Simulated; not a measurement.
# Heat capacity of KF from its phonons

Carobbiite (KF, space group Fm3̄m, No. 225), with a = 5.162 Å. The phonons behind the curve were computed with LDA from force constants that density-functional perturbation theory gave on 4 × 4 × 4 wavevectors (a plane-wave cutoff of 420 eV and 8 × 8 × 8 k-points), at the computed lattice constants.

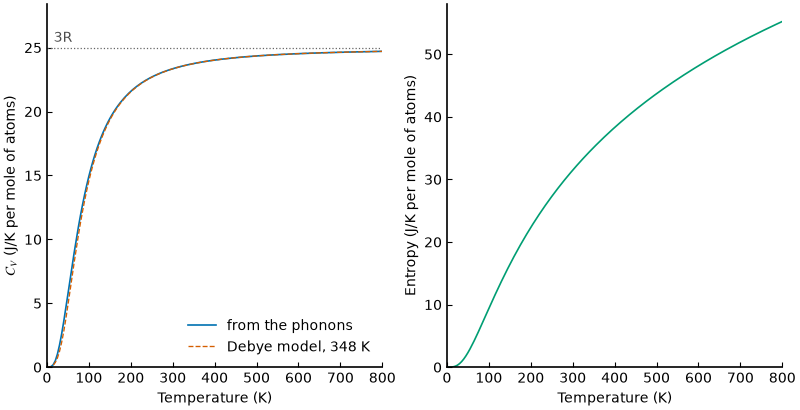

At 300 K the heat capacity is 23.3 J/K per mole of atoms, 94 % of the classical 3R = 24.9. It passes half of the classical value at 84 K. The highest phonon frequency is 339 cm⁻¹, which corresponds to 488 K: far below that temperature the stiffest modes are hardly excited. The dashed line is a Debye model with 348 K, taken from the second moment of the spectrum. It departs most near 50 K, where it is 0.9 J/K lower than the sum over the computed modes. The vibrational entropy at 300 K is 31.5 J/K per mole of atoms. The calculation is harmonic and at constant volume, so a measured heat capacity at constant pressure lies somewhat higher at high temperature.

The run (DFPT phonons, LDA, KF, 2 atoms, k-mesh 8×8×8, cutoff 420 eV, q-mesh 4×4×4) took 46 s on 4 threads of Arm Neoverse V1, shared host.
